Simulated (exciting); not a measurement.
Consider Cu.

```cif
data_structure
_symmetry_space_group_name_H-M 'P 1'
_symmetry_Int_Tables_number 1
_cell_length_a 3.6150
_cell_length_b 3.6150
_cell_length_c 3.6150
_cell_angle_alpha 90.000
_cell_angle_beta 90.000
_cell_angle_gamma 90.000
_cell_volume 47.24
loop_
_atom_site_label
_atom_site_type_symbol
_atom_site_fract_x
_atom_site_fract_y
_atom_site_fract_z
_atom_site_occupancy
Cu1 Cu 0.00000 0.00000 0.00000 1
Cu2 Cu 0.50000 0.50000 0.00000 1
Cu3 Cu 0.50000 0.00000 0.50000 1
Cu4 Cu 0.00000 0.50000 0.50000 1
```

Space group Fm-3m.

Computed with Kohn-Sham DFT of a periodic cell, WC, all-electron LAPW+lo, shipped species files (exciting).

### Predict the electron density and electron localisation function between the atoms.

Cu–Cu (2.56 Å): ρ at the midpoint is about 0.27 e/Å³; the ELF is about 0.25 at the midpoint; no localised pair shows between them.

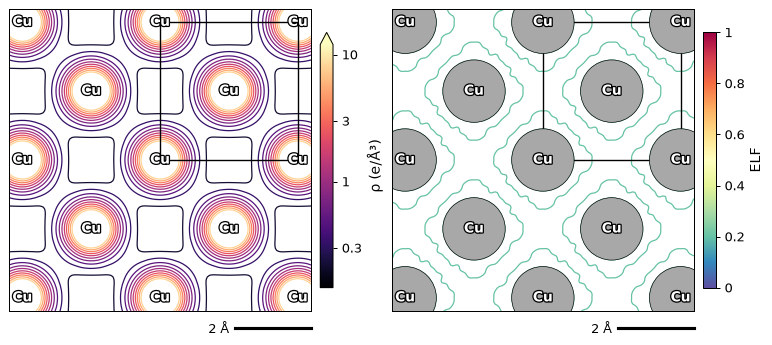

Computed electron density and electron localisation function on the (001) plane of the conventional cell, in this order. Grey discs cover the atomic cores in the ELF map. 

Run time: the WC band structure behind this needed 34 s on one thread of Arm Neoverse V1. Command: `OMP_NUM_THREADS=1 exciting_smp`. The host was shared with other jobs.
